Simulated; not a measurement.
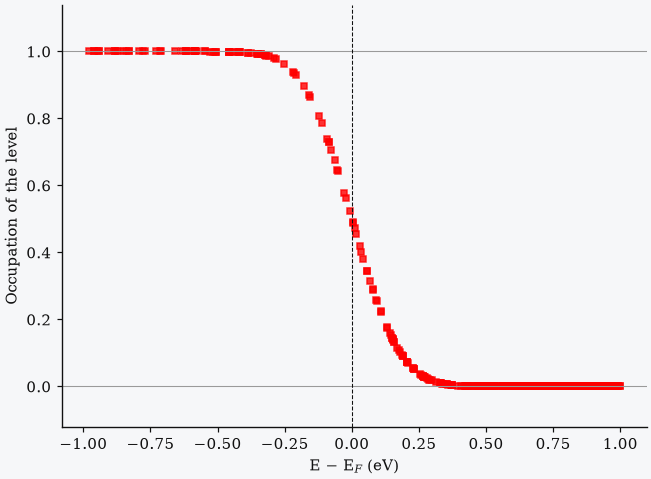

Occupations of the one-electron levels of the k mesh against their energy, from a run on Ce, space group Cmcm, 2 atoms in the cell, with the program.

**Which smearing scheme was used (Fermi-Dirac, Gaussian, Methfessel-Paxton or cold), and about what width?**

Gaussian smearing with a width of 0.2 eV. The occupations stay between 0 and 1 and die off fast, as an error function; the slope at the Fermi level is 1/(√π × width).

**Is that width safe?**

It is wide: energies, forces and moments pick up smearing errors, and small gaps get partly filled, so it should be reduced or extrapolated to zero width.

The run behind this (2 atoms in its input) took 14 s on one thread of Intel Xeon 6975P-C (Granite Rapids), with a peak memory of 0.46 GiB. The host was shared with other jobs. The program was a development build.
